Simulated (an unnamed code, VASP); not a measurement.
# BeS in two plane-wave programs

One calculation is typed for both programs; each brings its own data sets and cutoff. How far apart do they land?

Main program and level: unnamed code; plane waves, with VASP 6.6.1 beside it; band structure at r2SCAN-EpsX.

## 1. The starting structure

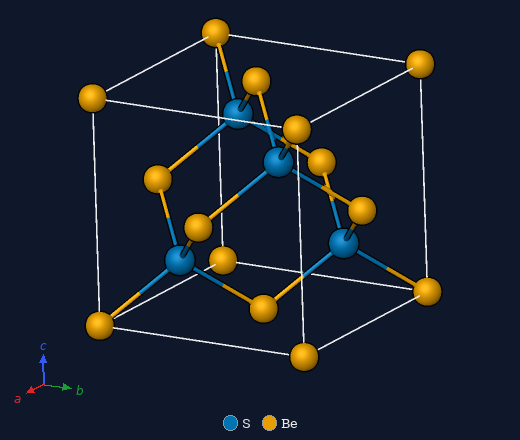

The starting structure, seen slightly off an axis (sulfur blue, beryllium orange). This picture shows the conventional cell, with its axes. Bonds to atoms that aren't drawn are left out. Some periodic images of atoms are drawn too.

Structure file:

```cif
data_structure
_symmetry_space_group_name_H-M 'F-43m'
_symmetry_Int_Tables_number 216
_cell_length_a 4.8703
_cell_length_b 4.8703
_cell_length_c 4.8703
_cell_angle_alpha 90.000
_cell_angle_beta 90.000
_cell_angle_gamma 90.000
_cell_volume 115.52
loop_
_atom_site_label
_atom_site_type_symbol
_atom_site_symmetry_multiplicity
_atom_site_Wyckoff_symbol
_atom_site_fract_x
_atom_site_fract_y
_atom_site_fract_z
_atom_site_occupancy
S1 S 4 d 0.25000 0.25000 0.75000 1
Be1 Be 4 a 0.00000 0.00000 0.00000 1
```

## 2. The unnamed code: band structure, r2SCAN-EpsX

The unnamed code runs on its default PAW (the set named soft_2) files.

The same path points are solved in both programs, so levels can be compared one by one.

Contents of input.yaml:

```yaml
crystal:
  lattice:
    - [0.0, 2.4351516489, 2.4351516489]
    - [2.4351516489, 0.0, 2.4351516489]
    - [2.4351516489, 2.4351516489, 0.0]
  atoms:
    - { symbol: S, position: [0.25, 0.25, 0.25] }
    - { symbol: Be, position: [0.0, 0.0, 0.0] }
hamiltonian:
  xc: { exchange: r2scan, correlation: r2scan, exx: { coeff: 0.187 } }
  pseudopotentials: { kind: paw }
kpoints:
  mp_grid: { grid: [5, 5, 5] }
  band_path:
    path:
      - [0.0, 0.0, 0.0]
      - [0.5, 0.0, 0.5]
      - [0.5, 0.22222, 0.72222]
      - [0.40278, 0.34722, 0.75]
      - [0.125, 0.125, 0.25]
      - [0.27778, 0.27778, 0.27778]
      - [0.55556, 0.38889, 0.55556]
      - [0.58333, 0.25, 0.66667]
      - [0.5, 0.30556, 0.69444]
      - [0.48611, 0.48611, 0.52778]
      - [0.625, 0.25, 0.625]
      - [0.5, 0.0, 0.5]
    npoints: 1
scf:
  occupations: { method: gaussian, width: 0.03 }
  n_extra_bands: 7
output:
  forces: true
  stress: true
  eigenvalues: true
  write_density: true
  write_potential: true
  elf: true
  volumetric_format: npy
```

Launch:

```
> dft run input.yaml --threads 4 --pin off --max-ram 9216MiB --backend cpu --events-out ev --progress --plain --runs-dir out
```

Numbers of over 12 decimals in the logs are rounded to 6 here.

The log of the run:

```text
Warning: output.stress: scf.convergence.dr2_threshold = 1e-7 eV (the SCF's general default) is looser than the 2e-10 eV advised for a printed stress (1e-10 eV for each atom of the cell: 2). What an SCF threshold leaves in a stress goes as its square root, and in the free energy as the threshold itself, and one threshold admits the most on a small cell: [figures from the program's tests cut] Set scf.convergence.dr2_threshold to 2e-10 eV or tighter. The threshold is an SCF's pass mark: one that does not reach it within its budget of iterations ends unconverged, or closes short of it on a stop that the run arms, and scf.convergence.dr2_threshold's page says what that costs each kind of run
Warning: output.stress: scf.exx.energy_threshold = 1e-6 eV is looser than the 2e-8 eV advised for a stress under a hybrid functional (1e-8 eV for each atom of the cell: 2). Every SCF of the exchange loop can meet its threshold on dr2 while the loop round them stops early: no threshold on dr2 bounds what that leaves in the stress. Set scf.exx.energy_threshold to 2e-8 eV or tighter. The threshold is the loop's pass mark: a loop that does not reach it within its budget of cycles ends unconverged, and scf.exx.energy_threshold's page has the law
scf.n_extra_bands = 7 over 4 filled bands (N_el = 8.0): the run solves 11 bands
Engine: dft, aarch64-unknown-linux-gnu
Pseudopotentials: kind: paw
Pseudopotential: S, paw, valence charge 6, recommended cutoff 500 eV (meta_gga), S.paw
Pseudopotential: Be, paw, valence charge 2, recommended cutoff 500 eV (meta_gga), Be.paw
Functional definition: unnamed
  parameter a_1 = 0.187
  exchange = (1 - a_1)*r2scan_x + a_1*exact_x
  correlation = r2scan_c
Crystal: 2 atoms, lattice volume = 28.881 Å³
Basis set: ecut = 500 eV, 725 PW (Γ), exchange–correlation on 108×108×108 points (64 copies of the dense FFT grid, shifted against one another)
Bands: 11, of which v1, the nominal top of the filled ones, is band 4 counted from 1 (3 counted from 0)
Symmetry: 24 space group operations
Space group: F-43m (ITA 216), of the structure as read, at distance tolerance 3.1e-5 Å
k-points: 10 of 125 (time reversal used)
Non-local potential: S, projectors of the file, l = 0: 2, l = 1: 2, l = 2: 2
Non-local potential: Be, projectors of the file, l = 0: 2, l = 1: 2, l = 2: 1
PAW form: soft (Blöchl's): semilocal exchange-correlation on the pseudo side does not see the compensation charge
PAW frozen core: S, regenerated for the run's functional, and the local potential with it (the file was generated under x = pbe(κ = 0.804, μ = 0.219515), c = pbe(β = 0.066725))
PAW frozen core: Be, regenerated for the run's functional, and the local potential with it (the file was generated under x = pbe(κ = 0.804, μ = 0.219515), c = pbe(β = 0.066725))
PAW one-centre angular grid: S, 302 points (default); XC on 160 Gauss nodes
PAW one-centre angular grid: Be, 302 points (default); XC on 255 of its mesh's 2635 points in the sphere
Initial density: superposition of atomic densities (neutral atoms: chi_scale 0, normalization atom), corrected by the library's trained network
Initial wavefunctions: pseudopotential atomic-orbital guess
Functional: x = r2scan, c = r2scan; τ floored in thin density (d = 2e-4 eV/Å³), warm-up for x = 0.813 r2scan + 0.187 exact, c = r2scan; τ floored in thin density (d = 2e-4 eV/Å³)
SCF iter   1: F=—  HF=-1001.509415 eV  |F-HF|=—  |Δ(HF+E_count)|=         —  Δρ=4.78e-3  dr2=4.97e-3  dr2_τ=2.90e-2  ethr=1.77e-3  ⟨swp⟩=7.3  Hψ=565  notcnv=0
preconditioner: auto → none  [insulator: Δε(μ)=3.798 eV  Ē_g=16.532 eV  σ=0.030 eV  W_gap=1.00  n_scr=0 (ndim 8)  ℏωp=19.5 eV  f_vac=0.000  D(μ)=0.00/eV (n_scr^D=0)]
SCF iter   2: F=—  HF=-1001.583191 eV  |F-HF|=—  |Δ(HF+E_count)|=   7.38e-2  Δρ=3.18e-3  dr2=2.43e-3  dr2_τ=2.87e-5  ethr=6.22e-5  ⟨swp⟩=4.4  Hψ=356  notcnv=0  defer=2
SCF iter   3: F=—  HF=-1001.584047 eV  |F-HF|=—  |Δ(HF+E_count)|=   8.56e-4  Δρ=2.29e-3  dr2=2.26e-3  dr2_τ=8.46e-5  ethr=3.04e-5  ⟨swp⟩=3.7  Hψ=299  notcnv=0  defer=1
SCF iter   4: F=-1001.583651 eV  HF=-1001.583732 eV  |F-HF|=8.19e-5  |Δ(HF+E_count)|=   3.15e-4  Δρ=7.32e-4  dr2=2.33e-4  dr2_τ=4.00e-6  ethr=2.82e-5  ⟨swp⟩=2.1  Hψ=211  notcnv=0  defer=1
SCF 1 stopped early in 4 iterations: F = -1001.583651 eV  dr2 = 2.33e-4
  greatest PAW one-centre occupation: 0.868 electrons in one spin orbital (limit 2), on the S atom at site 0 (counted from 0), in its partial waves of l = 0
Initial density: handed on by an earlier stage of this run
Initial wavefunctions: those handed on with the density
Functional: x = 0.813 r2scan + 0.187 exact, c = r2scan; τ floored in thin density (d = 2e-4 eV/Å³)
Frozen-core exchange: fock
SCF iter   1: F=—  HF=-1001.471968 eV  |F-HF|=—  |Δ(HF+E_count)|=         —  Δρ=9.93e-4  dr2=2.54e-4  dr2_τ=6.20e-5  ethr=2.92e-5  ⟨swp⟩=5.2  Hψ=433  notcnv=0
preconditioner: auto → none  [insulator: Δε(μ)=4.993 eV  Ē_g=18.230 eV  σ=0.030 eV  W_gap=1.00  n_scr=0 (ndim 8)  ℏωp=19.5 eV  f_vac=0.000  D(μ)=0.00/eV (n_scr^D=0)]
SCF iter   2: F=—  HF=-1001.471901 eV  |F-HF|=—  |Δ(HF+E_count)|=   6.63e-5  Δρ=6.07e-4  dr2=1.68e-4  dr2_τ=1.81e-6  ethr=2.88e-6  ⟨swp⟩=2.0  Hψ=150  notcnv=0
SCF iter   3: F=—  HF=-1001.471906 eV  |F-HF|=—  |Δ(HF+E_count)|=   4.08e-6  Δρ=2.95e-4  dr2=5.85e-5  dr2_τ=6.77e-7  ethr=1.81e-6  ⟨swp⟩=3.0  Hψ=184  notcnv=0
SCF iter   4: F=—  HF=-1001.472241 eV  |F-HF|=—  |Δ(HF+E_count)|=   3.35e-4  Δρ=2.45e-4  dr2=2.17e-5  dr2_τ=4.18e-7  ethr=3.96e-7  ⟨swp⟩=3.1  Hψ=188  notcnv=0
SCF iter   5: F=—  HF=-1001.472238 eV  |F-HF|=—  |Δ(HF+E_count)|=   3.36e-6  Δρ=1.05e-4  dr2=4.75e-6  dr2_τ=4.14e-8  ethr=2.66e-7  ⟨swp⟩=2.1  Hψ=152  notcnv=0  defer=1
iter 6 solved again at ethr=2.32e-9 eV; its pass at ethr=5.38e-8 eV (dr2=1.86e-7 eV) is discarded
SCF iter   6: F=—  HF=-1001.472237 eV  |F-HF|=—  |Δ(HF+E_count)|=   3.04e-7  Δρ=2.21e-5  dr2=4.92e-7  dr2_τ=1.16e-9  ethr=2.32e-9  ⟨swp⟩=3.5  Hψ=417  notcnv=0  defer=1
SCF iter   7: F=-1001.472240 eV  HF=-1001.472240 eV  |F-HF|=9.44e-9  |Δ(HF+E_count)|=   2.79e-6  Δρ=1.85e-5  dr2=6.15e-8  dr2_τ=1.35e-9  ethr=2.26e-9  ⟨swp⟩=3.3  Hψ=203  notcnv=0  defer=2
SCF 2 converged in 7 iterations: F = -1001.472240 eV  dr2 = 6.15e-8
hybrid outer 1: dexx = +3.308e-4 eV, tail = 3.91e-7 eV
Frozen-core exchange: fock
SCF iter   1: F=—  HF=-1001.472249 eV  |F-HF|=—  |Δ(HF+E_count)|=         —  Δρ=2.15e-5  dr2=8.21e-8  dr2_τ=3.42e-9  ethr=2.44e-8  ⟨swp⟩=5.1  Hψ=319  notcnv=0
preconditioner: auto → none  [insulator: Δε(μ)=5.014 eV  Ē_g=18.237 eV  σ=0.030 eV  W_gap=1.00  n_scr=0 (ndim 8)  ℏωp=19.5 eV  f_vac=0.000  D(μ)=0.00/eV (n_scr^D=0)]
SCF iter   2: F=—  HF=-1001.472249 eV  |F-HF|=—  |Δ(HF+E_count)|=   1.21e-8  Δρ=9.64e-6  dr2=1.28e-8  dr2_τ=5.18e-10  ethr=9.34e-10  ⟨swp⟩=2.0  Hψ=150  notcnv=0
SCF iter   3: F=-1001.472249 eV  HF=-1001.472249 eV  |F-HF|=1.25e-10  |Δ(HF+E_count)|=   1.73e-9  Δρ=1.24e-6  dr2=4.90e-10  dr2_τ=1.63e-11  ethr=1.57e-10  ⟨swp⟩=2.0  Hψ=150  notcnv=0
SCF 3 converged in 3 iterations: F = -1001.472249 eV  dr2 = 4.90e-10
  Residual-converged pass: ⟨swp⟩=3.0  Hψ=179  notcnv=0  max |occ|·‖R‖ = 2.3e-6 eV (tolerance 2.4e-6 eV)  dr2=5.08e-10  dr2_τ=1.93e-11  dr2_onsite=8.57e-12  max |Δocc| = 0.0e0
hybrid outer 2: dexx = +3.128e-9 eV, tail = 1.08e-9 eV, Δε = 1.72e-4 eV (about 1.03e-5 eV left of the loop's levels)
NSCF: frozen V_eff on 12 k-points
hybrid SCF converged: 2 outer / 10 inner (+4 warm-up), last move |dexx| = 3.13e-9 eV, tail = 1.08e-9 eV
Stability not checked: this state was not tested for a lower state beside it, because the functional holds exact exchange (a hybrid, or Hartree-Fock), whose exchange loop this test does not read (fock_operator; see scf.lower_state_search)
Free energy (F): -1001.472249 eV
Frozen-core exchange: fock
Harris-Foulkes:  -1001.472249 eV  (|F-HF|=1.25e-10)
Internal energy: -1001.472249 eV  (E = F + TS)
E sigma→0 (E₀):  -1001.472249 eV
Fermi energy:    6.813178 eV
--- Per-component energies (eV) ---
  E_band       = -10.711292
  E_kinetic    = 127.781675
  E_local      = -116.599346  (includes V_loc(G=0)·N_el)
  E_nonlocal   = 32.231375
  E_hartree    = 36.316787
  E_xc         = -92.478054
  E_vxc        = -96.527986  (∫ρ·V_xc dr)
  E_exx        = -13.137948  (= α·E_x^exact, valence–valence)
  E_paw        = -675.856180  (= ΣΔE_a)
  E_vpaw       = -7.699760  (= ΣTr[D̂ρ^β])
  E_aug_tail   = 0.000001  (compensation charges beyond the density's cutoff)
  E_vtau       = 3.744950  (kinetic-family band-sum trace: ∫τ·v_τ [+ j·A + Jᵃ·Aᵃ] dr)
  E_ewald      = -299.566332
  E_core_change = -0.164228  (= ΣΔE_core)
  E_smearing   = -0.000000  (= −TS)
  E_closure    = -0.000000  (closes the sum)
  Σ components = -1001.472249   (vs F -1001.472249, Δ=-1.14e-13)
--- Forces (eV/Å), atoms counted from 1 ---
  atom   1  S      0.00000000    -0.00000000     0.00000000
  atom   2  Be     0.00000000     0.00000000    -0.00000000
  max |Σ_I F_I| component: 3.02e-16 eV/Å
--- Stress (GPa, compression-positive) ---
       -0.633014      -0.000000      -0.000000
        0.000000      -0.633014       0.000000
       -0.000000       0.000000      -0.633014
  P = ⅓ Tr σ = -0.6330 GPa (-6.330 kbar)
--- Band table (eV; the first three rows and the last of 10) ---
  k-point 0: bands = [-10.8134, 4.3063, 4.3063, 4.3063, 11.8334, 11.8334, 11.8334, 12.0410, ... 3 higher]
  k-point 1: bands = [-10.3329, 1.6668, 3.8495, 3.8495, 11.6999, 12.6019, 12.6019, 14.7481, ... 3 higher]
  k-point 2: bands = [-9.2959, -1.4760, 3.2802, 3.2802, 11.5744, 12.7898, 12.7898, 17.3623, ... 3 higher]
  k-point 9: bands = [-8.6142, -0.6718, 0.4963, 1.5412, 12.0698, 13.3715, 14.4255, 17.7610, ... 3 higher]
```

It took 14 s on 4 threads of Arm Neoverse V1, shared host; peak memory 0.64 GiB.

## 3. VASP: band structure, r2SCAN-EpsX

The same cell, functional, mesh and smearing now go to VASP, with its own data sets and cutoff.

Lines of VASP's logs that name or quote its potential files are left out.

Contents of INCAR:

```
SYSTEM = BeS
PREC = Accurate
ENCUT = 350
EDIFF = 1E-06
NELM = 100
ISMEAR = 0
SIGMA = 0.03
LREAL = .FALSE.
ALGO = Normal
LHFCALC = .TRUE.
AEXX = 0.187
METAGGA = R2SCAN
LASPH = .TRUE.
NBANDS = 10
PRECFOCK = Fast
HFRCUT = -1
LORBIT = 11
LWAVE = .FALSE.
LCHARG = .FALSE.
KPAR = 4
```

Contents of POSCAR:

```
BeS
1.0
    0.0000000000      2.4351516489      2.4351516489
    2.4351516489      0.0000000000      2.4351516489
    2.4351516489      2.4351516489      0.0000000000
S Be
1 1
Direct
    0.2500000000      0.2500000000      0.2500000000
    0.0000000000      0.0000000000      0.0000000000
```

Contents of KPOINTS:

```
Automatic mesh
0
Gamma
5 5 5
0 0 0
```

Contents of KPOINTS_OPT:

```
Line mode
10
Line-mode
Reciprocal
  0.00000000   0.00000000   0.00000000 GAMMA
  0.50000000   0.00000000   0.50000000 X

  0.50000000   0.00000000   0.50000000 X
  0.50000000   0.25000000   0.75000000 W

  0.50000000   0.25000000   0.75000000 W
  0.37500000   0.37500000   0.75000000 K

  0.37500000   0.37500000   0.75000000 K
  0.00000000   0.00000000   0.00000000 GAMMA

  0.00000000   0.00000000   0.00000000 GAMMA
  0.50000000   0.50000000   0.50000000 L

  0.50000000   0.50000000   0.50000000 L
  0.62500000   0.25000000   0.62500000 U

  0.62500000   0.25000000   0.62500000 U
  0.50000000   0.25000000   0.75000000 W

  0.50000000   0.25000000   0.75000000 W
  0.50000000   0.50000000   0.50000000 L

  0.50000000   0.50000000   0.50000000 L
  0.37500000   0.37500000   0.75000000 K

  0.62500000   0.25000000   0.62500000 U
  0.50000000   0.00000000   0.50000000 X
```

The projector-augmented-wave data sets are S and Be (PBE family, release 64).

Launch:

```
> mpirun -np 4 vasp_std
```

The log of the run:

```text
[banner, memory and clock lines left out]
running    4 mpi-ranks, on    1 nodes
 distrk:  each k-point on    1 cores,    4 groups
 distr:  one band on    1 cores,    1 groups

 POSCAR found type information on POSCAR S Be
 POSCAR found :  2 types and       2 ions
|                                                                             |
|               ----> ADVICE to this user running VASP <----                  |
|                                                                             |
|     You enforced a specific xc type in the INCAR file but a different       |
|     [... a line on the potential file left out ...]
|     I HOPE YOU KNOW WHAT YOU ARE DOING!                                     |
|                                                                             |

 LDA part: xc-table for (None), standard interpolation
 found WAVECAR, reading the header
 POSCAR, INCAR and KPOINTS ok, starting setup
 FFT: planning ... GRIDC
 FFT: planning ... GRID_SOFT
 FFT: planning ... GRID
 HFRCUT set to (new)   9.516483
 reading WAVECAR
 the WAVECAR file was read successfully
 initial charge from wavefunction
 entering main loop
       N       E                     dE             d eps       ncg     rms          rms(c)
DAV:   1    -0.153110731809E+02   -0.15311E+02   -0.90685E-01   228   0.755E+00    0.303E+00
DAV:   2    -0.153164841475E+02   -0.54110E-02   -0.13367E-02   264   0.901E-01    0.220E+00
DAV:   3    -0.153152112996E+02    0.12728E-02   -0.18295E-03   234   0.251E-01    0.135E+00
DAV:   4    -0.153149765797E+02    0.23472E-03   -0.65496E-04   260   0.146E-01    0.830E-01
DAV:   5    -0.153149238398E+02    0.52740E-04   -0.92784E-05   258   0.617E-02    0.493E-01
DAV:   6    -0.153149029505E+02    0.20889E-04   -0.13616E-05   246   0.305E-02    0.284E-01
DAV:   7    -0.153148941717E+02    0.87788E-05   -0.35834E-06   224   0.186E-02    0.161E-01
DAV:   8    -0.153148904226E+02    0.37491E-05   -0.13647E-06   224   0.119E-02    0.898E-02
DAV:   9    -0.153148887026E+02    0.17200E-05   -0.50323E-07   114   0.738E-03    0.505E-02
DAV:  10    -0.153148878461E+02    0.85643E-06   -0.25504E-07   110   0.521E-03
   1 F= -.15314888E+02 E0= -.15314888E+02  d E =-.343250E-15
 Start KPOINTS_OPT (optional k-point list driver)
k-point batch [1-10\100]
       N       E                     dE             ncg
DAV:   1     0.162251529341E+03   -0.11572E+04      200
DAV:   2    -0.132545938397E+03   -0.29480E+03      276
DAV:   3    -0.148084990290E+03   -0.15539E+02      260
DAV:   4    -0.148212933800E+03   -0.12794E+00      266
DAV:   5    -0.148213721140E+03   -0.78734E-03      262
DAV:   6    -0.148213726577E+03   -0.54369E-05      246
DAV:   7    -0.148213726645E+03   -0.67424E-07      270
[...]
k-point batch [91-100\100]
       N       E                     dE             ncg
DAV:   1     0.311601756542E+02   -0.29972E+04      200
DAV:   2    -0.221115666268E+03   -0.25228E+03      280
DAV:   3    -0.232905652107E+03   -0.11790E+02      300
DAV:   4    -0.233000471069E+03   -0.94819E-01      306
DAV:   5    -0.233000762130E+03   -0.29106E-03      302
DAV:   6    -0.233000762716E+03   -0.58585E-06      306
```

(Continued in part 2 of 2.)

[Lines on the potential files, build, host, timing and source positions are cut from VASP's logs without a mark.]

[Logs are printed without paths, hosts, clocks, repeated set-up lines and the standing remarks that a program may print on its own settings, such as how far it seeks lower states.]

[Hosts, paths, dates, database ids (printed as entryN), source tags and the programs' standing remarks are cut or masked in the printed files.]
